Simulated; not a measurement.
# YP₃O₉: crystal structure

YP₃O₉, monoclinic, space group Cc (No. 9); a = 14.400 Å, b = 6.827 Å, c = 10.226 Å and β = 127.4°. The picture shows the structure after relaxing cell and atoms with PBE.

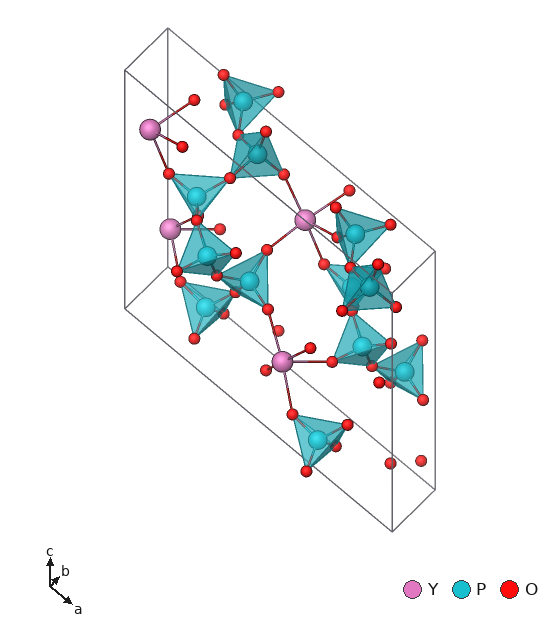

The P atoms sit inside the shaded polyhedra. Thin lines mark the conventional cell. Atoms beyond the cell are drawn where they complete the neighbours of those inside.

Each Y has six O neighbours, 2.23–2.28 Å away, at the corners of a distorted octahedron. Around each P lie four O, at the corners of a distorted tetrahedron, 1.50–1.62 Å away. No two YO₆ octahedra have an atom in common. The PO₄ tetrahedra share corners with one another. Taken together, the bonds run through the whole crystal in three dimensions.

With 4 formula units in a cell of 798.6 Å³ the density is 2.71 g/cm³. The run says nothing on whether this crystal structure is the stable one.

Cost of the run (cell relaxation, PBE, YP3O9, 26 atoms, k-mesh 5×5×4, cutoff 420 eV): 8.4 min of wall time on 4 threads of Arm Neoverse V2, shared host.
